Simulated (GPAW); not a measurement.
# KI: accuracy against cost in an optics calculation

Numerical settings are varied one series at a time, to find where the response of KI stops changing and what that costs.

Program: GPAW 26.7.0. Level of theory: DFT, PBE, plane-wave PAW (GPAW data sets), scalar-relativistic, RPA, optical limit. Results are calculated unless marked as measured.

## (1) The structure

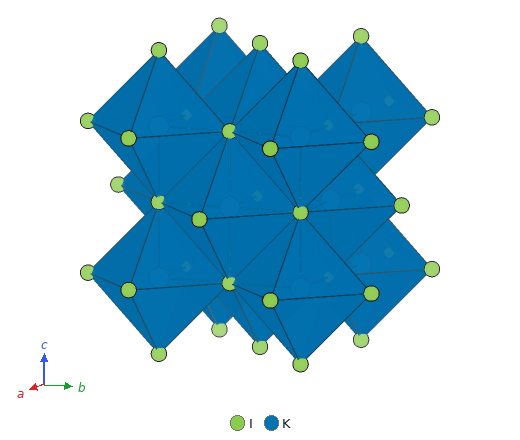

The starting structure, seen slightly off an axis (iodine green, potassium blue). This picture shows the conventional cell, with its axes. Some periodic images of atoms are drawn too.

As a file:

```cif
data_structure
_symmetry_space_group_name_H-M 'P 1'
_symmetry_Int_Tables_number 1
_cell_length_a 4.9961
_cell_length_b 4.9961
_cell_length_c 4.9961
_cell_angle_alpha 60.000
_cell_angle_beta 60.000
_cell_angle_gamma 60.000
_cell_volume 88.18
loop_
_atom_site_label
_atom_site_type_symbol
_atom_site_fract_x
_atom_site_fract_y
_atom_site_fract_z
_atom_site_occupancy
I1 I 0.50000 0.50000 0.50000 1
K2 K 0.00000 0.00000 0.00000 1
```

## (2) Ground state

First the ground state: is it a metal or has it a gap?

File gs.py:

```python
from ase import Atoms
from ase.dft.bandgap import bandgap
from gpaw import GPAW, PW, FermiDirac

atoms = Atoms(['I', 'K'],
              cell=[[0.000000000000, 3.532775000000, 3.532775000000],
                    [3.532775000000, 0.000000000000, 3.532775000000],
                    [3.532775000000, 3.532775000000, 0.000000000000]],
              scaled_positions=[[0.500000000000, 0.500000000000, 0.500000000000],
                                [0.000000000000, 0.000000000000, 0.000000000000]],
              pbc=[True, True, True])
atoms.calc = GPAW(mode=PW(500), xc='PBE', kpts={'size': (6, 6, 6), 'gamma': True},
                  occupations=FermiDirac(0.05), maxiter=150, txt='gs.txt')
print('energy (eV)', atoms.get_potential_energy())
print('Fermi level (eV)', atoms.calc.get_fermi_level())
print('valence electrons', atoms.calc.get_number_of_electrons())
print('gap (eV)', bandgap(atoms.calc, output=None)[0])
print('direct gap (eV)', bandgap(atoms.calc, direct=True, output=None)[0])
atoms.calc.write('gs.gpw')
```

Command:

```console
> OMP_NUM_THREADS=1 python gs.py
```

Numbers of over 12 decimals in the logs are rounded to 6 here.

The log of the run:

```text
__  _  _
 | _ |_)|_||  |
 |__||  | ||/\| - 26.7.0

Versions:
  Python: 3.12.14
  ASE:    3.29.0
  Numpy:  2.5.5
  Scipy:  1.18.1
  Libxc:  7.0.0

Input parameters:
  mode=PW(ecut=500.0),
  kpts=MonkhorstPack(size=(6, 6, 6), gamma=True),
  maxiter=150,
  occupations=Occupations(name='fermi-dirac', width=0.05, fixmagmom=False),
  xc=XC(name='PBE')

Diagonalizing LCAO Hamiltonian
Converting LCAO to pw mode

[...]
|          1 |       -11.519 |     2.000 |
|          2 |       -11.519 |     2.000 |
[...]
|          7 |         0.472 |     2.000 |
|          8 |         4.449 |     0.000 |

Gap: 3.977 eV
Transition (v -> c):
  (s=0, k=0, n=7, [0.00, 0.00, 0.00]) -> (s=0, k=0, n=8, [0.00, 0.00, 0.00])
No difference between direct/indirect transitions

--- standard output ---
energy (eV) -5.722466
Fermi level (eV) 2.226913
valence electrons 16.0
gap (eV) 3.976871
direct gap (eV) 3.976871
[key lines of the parts left out:]
Converged in 9 steps
Free energy:      -5.722466
dipole moment: (-25.748971, -25.748971, -25.748971)  # |e|*Ang
```

The job ended after 6.4 s (1 thread of Arm Neoverse V2, shared host; peak memory 0.15 GiB).

There is a gap, 3.98 eV on this mesh (points off the mesh can give less), so no carriers' term is needed.

## (3) Bands for the response

At the fixed density, many empty bands are solved on the mesh of the response, since the spectrum sums over them.

File nscf.py:

```python
from ase.dft.bandgap import bandgap
from gpaw import GPAW, FermiDirac

calc = GPAW('gs.gpw').fixed_density(kpts={'size': (9, 9, 9), 'gamma': True}, nbands=82, convergence={'bands': 76},
                                    occupations=FermiDirac(0.001), txt='nscf.txt')
print('gap (eV)', bandgap(calc, output=None)[0])
print('direct gap (eV)', bandgap(calc, direct=True, output=None)[0])
print('top band over the Fermi level (eV)', min(calc.get_eigenvalues(kpt=k)[75] for k in range(len(calc.get_ibz_k_points()))) - calc.get_fermi_level())
calc.write('full.gpw', mode='all')
```

Command:

```console
> OMP_NUM_THREADS=1 python nscf.py
```

The log of the run:

```text
Diagonalizing LCAO Hamiltonian
Converting LCAO to pw mode
convergence criteria:
- Maximum integral of absolute [eigenst]ate change: 4e-08 eV^2 / valence electron
maximum number of iterations: 150

SCF iterations
|iter     |      energy | eigst |  dens |
|iter:   1||             | +4.17 |       |
|iter:   2||             | +2.96 |       |
|iter:   3||             | +1.94 |       |
[...]
|iter:  18||             | -7.10 |       |
|iter:  19||             | -7.38 |       |
|iter:  20||             | -7.59c|       |
SCF steps: 20
  __  _  _
 | _ |_)|_||  |
 |__||  | ||/\| - 26.7.0

Versions:
  Python: 3.12.14
  ASE:    3.29.0
  Numpy:  2.5.5
  Scipy:  1.18.1
  Libxc:  7.0.0

Input parameters:
  mode=PW(ecut=500.0),
  convergence={'bands': 76},
  gpts=array([27, 27, 27]),
  kpts=MonkhorstPack(size=(9, 9, 9), gamma=True),
  maxiter=150,
  nbands=82,
  occupations=Occupations(name='fermi-dirac', width=0.001, fixmagmom=False),
  parallel={},
  xc=XC(name='PBE')

--- standard output ---
gap (eV) 3.976871
direct gap (eV) 3.976871
top band over the Fermi level (eV) 43.269462
```

Run time: 3.6 min. Hardware: 1 thread; peak memory 0.27 GiB.

## (4) Dielectric function, RPA

Transitions between filled and empty bands, summed over the zone, give the optical response, so mesh, band count and broadening shape it.

The induced potential is part of this response.

File df.py:

```python
from gpaw.response.df import DielectricFunction

df = DielectricFunction('full.gpw', frequencies={'type': 'nonlinear', 'domega0': 0.03, 'omega2': 8},
                        ecut=60,
                        eta=0.15,
                        nbands=76,
                        txt='df.txt')
for direction in ['x']:
    df.get_dielectric_function(xc='RPA', direction=direction, filename=f'df_{direction}.csv')
```

Command:

```console
> OMP_NUM_THREADS=1 python df.py
```

The log of the run:

```text
Using integrator: PointIntegrator
NonLinearFrequencyDescriptor(from 0.000 to 77.231 eV, 516 points)
Nonperiodic BCs:  [False False False]
Using integrator: PointIntegrator
NonLinearFrequencyDescriptor(from 0.000 to 77.231 eV, 516 points)
Nonperiodic BCs:  [False False False]

Calculating chi0 body with:
    Ground state adapter containing:
    Number of spins: 1
    Number of kpoints: 729
    Number of irreducible kpoints: 35
    Number of completely occupied states: 8
    Number of partially occupied states: 8

    Linear response parametrization:
    q_c: [0.0, 0.0, 0.0]
[...]
Calculating chi0 optical extensions with:
    Ground state adapter containing:
    Number of spins: 1
    Number of kpoints: 729
    Number of irreducible kpoints: 35
    Number of completely occupied states: 8
    Number of partially occupied states: 8

    Linear response parametrization:
    Number of frequency points: 516
    Planewave cutoff: 60.0
    Number of bands: 76
    Number of planewaves: 89
    Broadening (eta): 0.15
Integrating chi0 head and wings.

Symmetries of q_c:
    Direct symmetries (Uq -> q): 48
    Indirect symmetries (TUq -> q): 0
In total 48 allowed symmetries.

35 groups of equivalent kpoints. 95.198903% reduction.

Integral kind: spectral function wings
```

Run time: 19 s. Hardware: 1 thread; peak memory 0.41 GiB.

Values under the direct gap are tails of Lorentzian lines. Table of Im ε, E ∥ x by photon energy; read off at these points:

| photon energy (eV) | Im ε, E ∥ x |
| --- | --- |
| 0.00 | 0 |
| 0.50 | 0.00431 |
| 1.00 | 0.00897 |
| 1.50 | 0.0144 |
| 2.00 | 0.0213 |
| 2.50 | 0.0310 |
| 3.00 | 0.0465 |
| 3.50 | 0.0791 |
| 4.00 | 0.232 |
| 4.50 | 0.605 |
| 5.00 | 1.12 |
| 5.50 | 1.81 |
| 6.00 | 3.18 |
| 6.33 | 3.61 |
| 6.50 | 3.17 |
| 7.00 | 2.00 |
| 7.50 | 2.14 |
| 8.00 | 2.74 |
| 8.50 | 2.39 |
| 9.00 | 2.51 |
| 9.50 | 2.80 |
| 10.00 | 1.60 |
| 10.50 | 0.802 |
| 11.00 | 1.03 |
| 11.50 | 0.572 |
| 12.00 | 0.334 |
| 12.50 | 0.463 |
| 13.00 | 0.601 |
| 13.50 | 1.01 |
| 14.00 | 0.949 |
| 14.50 | 1.05 |

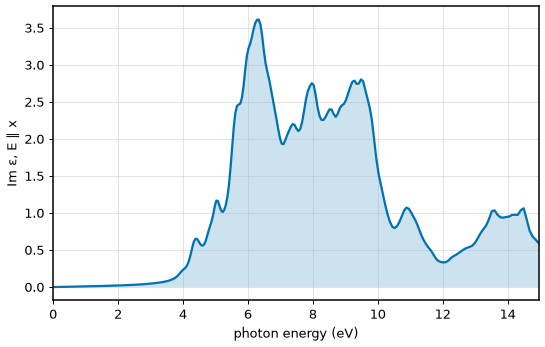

Im ε, E ∥ x, plotted against photon energy.

The most distinct maxima of the Im ε, E ∥ x lie at 6.33, 7.97, 9.48 and 14.49 eV, the highest at 6.33 eV. 

## (5) K-mesh of the sum at mesh points

A plain sum over mesh points converges slowly, because sharp features of the joint density of states are sampled at few places.

df.py, as its differences from that of step 4:

```diff
@@ -5,3 +5,3 @@
                         eta=0.15,
-                        nbands=76,
+                        nbands=50,
                         txt='df.txt')
```

Each run of this series follows a band step on its own mesh, and only the first axis is run.

| k-mesh of the sum at mesh points | electronic dielectric constant ε∞, mean over x, y and z (by symmetry where fewer were run) | against the last (%) | curve against the last (%) | time | memory (GiB) |
| --- | --- | --- | --- | --- | --- |
| 4×4×4 | 2.625 | +0.74 | 24.6 | 28 s | 0.39 |
| 5×5×5 | 2.608 | +0.07 | 16.6 | 33 s | 0.39 |
| 6×6×6 | 2.605 | -0.05 | 10.9 | 52 s | 0.4 |
| 9×9×9 | 2.606 | +0.00 | 0.0 | 3.9 min | 0.41 |

The curve's departure is the area between Im ε of a run and of the last, over the area under the last, as far as both reach. Times are for 1 thread of Arm Neoverse V2, shared host, the bands' step included.

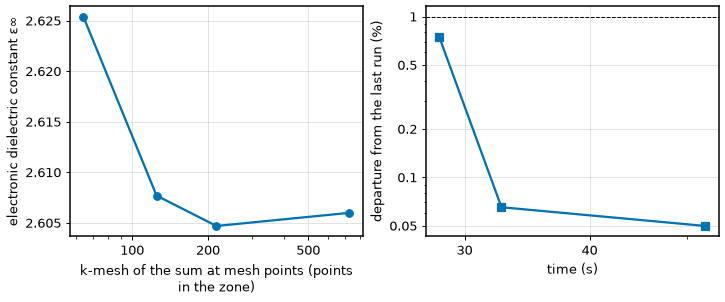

The result against the k-mesh of the sum at mesh points, and its departure from the last run against time; the dashed line marks 1 %.

The Im ε has structure finer than the step of the table below, so its rows give means over 0.5 eV, whole bins alone (the curve runs from 0 to 15.0 eV). Peaks (eV: height): 4×4×4 3.98: 0.798, 5.32: 2.72, 6.07: 4.11, 7.38: 3.16, 7.91: 2.96, 8.96: 4.10, 14.22: 1.75; 6×6×6 4.79: 1.19, 5.71: 3.13, 6.33: 3.64, 6.76: 3.23, 8.09: 2.94, 9.48: 2.99, 10.88: 1.22; 9×9×9 6.33: 3.61, 7.97: 2.75, 9.48: 2.80, 14.49: 1.06.

The runs together. Im ε against photon energy; means over each step:

| photon energy (eV) | 4×4×4 | 6×6×6 | 9×9×9 |
| --- | --- | --- | --- |
| 0.5 | 0.00458 | 0.00434 | 0.00433 |
| 1.0 | 0.00956 | 0.00903 | 0.00901 |
| 1.5 | 0.0155 | 0.0145 | 0.0145 |
| 2.0 | 0.0233 | 0.0215 | 0.0214 |
| 2.5 | 0.0350 | 0.0315 | 0.0312 |
| 3.0 | 0.0572 | 0.0481 | 0.0471 |
| 3.5 | 0.141 | 0.0917 | 0.0827 |
| 4.0 | 0.538 | 0.259 | 0.244 |
| 4.5 | 0.275 | 0.616 | 0.600 |
| 5.0 | 1.07 | 0.924 | 0.994 |
| 5.5 | 2.49 | 1.95 | 1.79 |
| 6.0 | 3.22 | 2.81 | 3.09 |
| 6.5 | 2.11 | 3.15 | 3.17 |
| 7.0 | 1.76 | 2.57 | 2.14 |
| 7.5 | 2.75 | 1.90 | 2.19 |
| 8.0 | 2.69 | 2.61 | 2.57 |
| 8.5 | 2.20 | 2.18 | 2.33 |
| 9.0 | 3.19 | 2.64 | 2.55 |
| 9.5 | 2.21 | 2.70 | 2.70 |
| 10.0 | 1.54 | 1.70 | 1.68 |
| 10.5 | 1.01 | 0.859 | 0.883 |
| 11.0 | 1.03 | 1.02 | 0.983 |
| 11.5 | 0.587 | 0.570 | 0.586 |
| 12.0 | 0.350 | 0.361 | 0.357 |
| 12.5 | 0.290 | 0.448 | 0.463 |
| 13.0 | 0.581 | 0.588 | 0.625 |
| 13.5 | 0.884 | 0.992 | 0.940 |
| 14.0 | 1.39 | 1.03 | 0.955 |
| 14.5 | 0.918 | 0.814 | 0.935 |

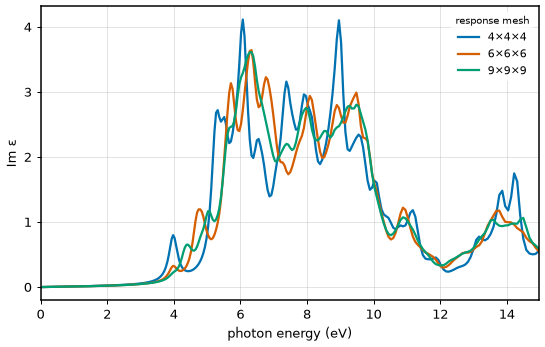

Im ε, plotted against photon energy.

Even the cheapest run, 4×4×4, lies within 1 % of the last. The curve still moves by 11 % between the last two runs.

## (6) Number of bands

Each empty band adds transitions at higher energy and a little to the static response.

df.py, as its differences from that of step 5:

```diff
@@ -5,3 +5,3 @@
                         eta=0.15,
-                        nbands=50,
+                        nbands=13,
                         txt='df.txt')
```

The other runs of the series differ from it in this setting alone.

| number of bands | electronic dielectric constant ε∞, mean over x, y and z (by symmetry where fewer were run) | against the last (%) | time | memory (GiB) |
| --- | --- | --- | --- | --- |
| 13 bands | 2.446 | -6.14 | 3.7 min | 0.35 |
| 18 bands | 2.578 | -1.09 | 3.7 min | 0.36 |
| 28 bands | 2.597 | -0.33 | 3.7 min | 0.37 |
| 49 bands | 2.603 | -0.10 | 3.8 min | 0.4 |
| 76 bands | 2.606 | +0.00 | 3.9 min | 0.41 |

Times are for 1 thread of Arm Neoverse V2, shared host, the bands' step included.

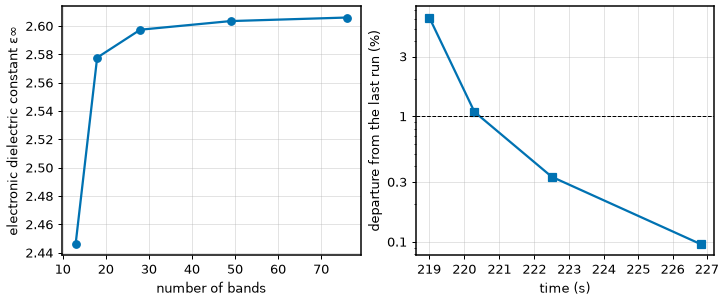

The result against the number of bands, and its departure from the last run against time; the dashed line marks 1 %.

The runs together. Table of Im ε by photon energy; read off at these points:

| photon energy (eV) | 13 bands | 28 bands | 76 bands |
| --- | --- | --- | --- |
| 0.0 | 0 | 0 | 0 |
| 0.5 | 0.00433 | 0.00429 | 0.00431 |
| 1.0 | 0.00901 | 0.00892 | 0.00897 |
| 1.5 | 0.0145 | 0.0143 | 0.0144 |
| 2.0 | 0.0214 | 0.0212 | 0.0213 |
| 2.5 | 0.0310 | 0.0308 | 0.0310 |
| 3.0 | 0.0465 | 0.0462 | 0.0465 |
| 3.5 | 0.0789 | 0.0787 | 0.0791 |

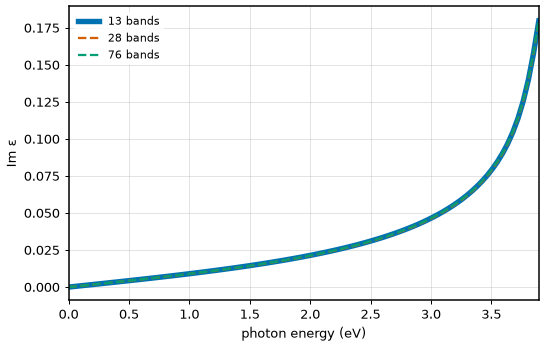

Im ε against photon energy.

From 28 bands on, the result stays within 1 % of the last run, at 96 % of its time.

## (7) Local-field cutoff

This series holds local fields. The dielectric matrix grows with this cutoff, and its cost grows faster.

File df.py:

```python
from gpaw.response.df import DielectricFunction

df = DielectricFunction('full.gpw', frequencies={'type': 'nonlinear', 'domega0': 0.03, 'omega2': 8},
                        ecut=10,
                        eta=0.15,
                        nbands=76,
                        txt='df.txt')
for direction in ['x']:
    df.get_dielectric_function(xc='RPA', direction=direction, filename=f'df_{direction}.csv')
```

The other runs of the series differ from it in this setting alone.

| local-field cutoff | electronic dielectric constant ε∞, mean over x, y and z (by symmetry where fewer were run) | against the last (%) | main peak (eV) | curve against the last (%) | time | memory (GiB) |
| --- | --- | --- | --- | --- | --- | --- |
| 10 eV | 2.965 | +13.89 | 6.19 | 29.0 | 3.8 min | 0.23 |
| 20 eV | 2.688 | +3.23 | 6.26 | 9.4 | 3.8 min | 0.24 |
| 40 eV | 2.617 | +0.50 | 6.31 | 1.3 | 3.9 min | 0.31 |
| 60 eV | 2.606 | +0.08 | 6.31 | 0.5 | 3.9 min | 0.41 |
| 100 eV | 2.604 | +0.01 | 6.31 | 0.0 | 4 min | 1 |
| 150 eV | 2.604 | +0.00 | 6.31 | 0.0 | 4.4 min | 2.9 |

Times are for 1 thread of Arm Neoverse V2, shared host, the bands' step included.

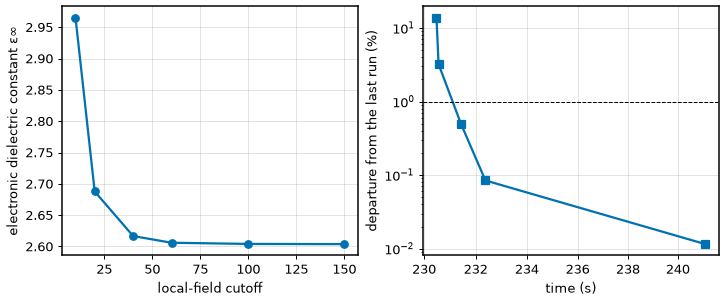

The result against the local-field cutoff, and its departure from the last run against time; the dashed line marks 1 %.

The Im ε has structure finer than the step of the table below, so its rows give means over 1 eV, whole bins alone (the curve runs from 0 to 15.0 eV). Peaks (eV: height): 10 eV 6.2: 4.22, 8.0: 3.52, 9.2: 3.46, 13.5: 1.98; 60 eV 6.3: 3.61, 8.0: 2.75, 9.5: 2.80, 14.5: 1.06; 150 eV 6.3: 3.62, 8.0: 2.75, 9.5: 2.81, 14.5: 1.07.

The runs together. Im ε against photon energy; means over each step:

| photon energy (eV) | 10 eV | 60 eV | 150 eV |
| --- | --- | --- | --- |
| 1 | 0.0111 | 0.00910 | 0.00908 |
| 2 | 0.0265 | 0.0218 | 0.0217 |
| 3 | 0.0592 | 0.0491 | 0.0490 |
| 4 | 0.340 | 0.297 | 0.295 |
| 5 | 1.20 | 0.973 | 0.966 |
| 6 | 3.68 | 2.99 | 2.98 |
| 7 | 2.63 | 2.32 | 2.33 |
| 8 | 3.07 | 2.41 | 2.41 |
| 9 | 3.20 | 2.55 | 2.54 |
| 10 | 1.67 | 1.72 | 1.74 |
| 11 | 1.20 | 0.876 | 0.875 |
| 12 | 0.781 | 0.409 | 0.409 |
| 13 | 1.51 | 0.657 | 0.652 |
| 14 | 1.44 | 0.982 | 0.976 |

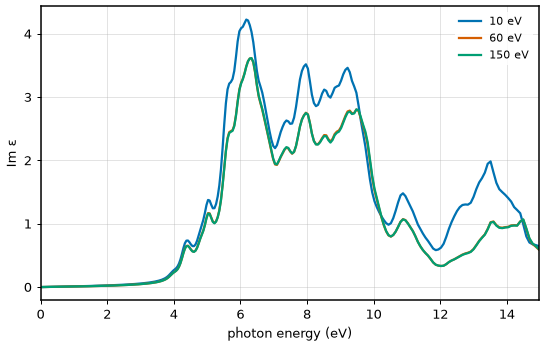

Im ε against photon energy.

From 40 eV on, the result stays within 1 % of the last run, at 87 % of its time. The whole curve is within 5 % from 40 eV on.

## (8) What came out

```
k-mesh of the sum at mesh points : 4×4×4 (2.625, 28 s)
number of bands                  : 28 bands (2.597, 3.7 min)
local-field cutoff               : 40 eV (2.617, 3.9 min)
```

In words: Settings that hold the static response within 1 %: local-field cutoff: 40 eV; number of bands: 28 bands; k-mesh of the sum at mesh points: 4×4×4. The static response is most sensitive to the local-field cutoff, where the cheapest run is off by 13.9 %. For the whole curve within 5 %: local-field cutoff: 40 eV. Converging each setting alone doesn't prove that they hold together. Convergence concerns the numerics only. Excitons and phonon-assisted transitions are missing; PBE gaps are as a rule too small, which pulls the onset down and ε∞ up. Spin-orbit coupling is left out although heavy atoms are present. The sum runs over mesh points, so small or evenly spaced maxima can still be ripples of the mesh.

[Machine, clock and banner lines and Python warnings are left out of the logs.]

[Logs are printed without paths, hosts, clocks, repeated set-up lines and the standing remarks that a program may print on its own settings, such as how far it seeks lower states.]

[Hosts, paths, dates, database ids (printed as entryN), source tags and the programs' standing remarks are cut or masked in the printed files.]
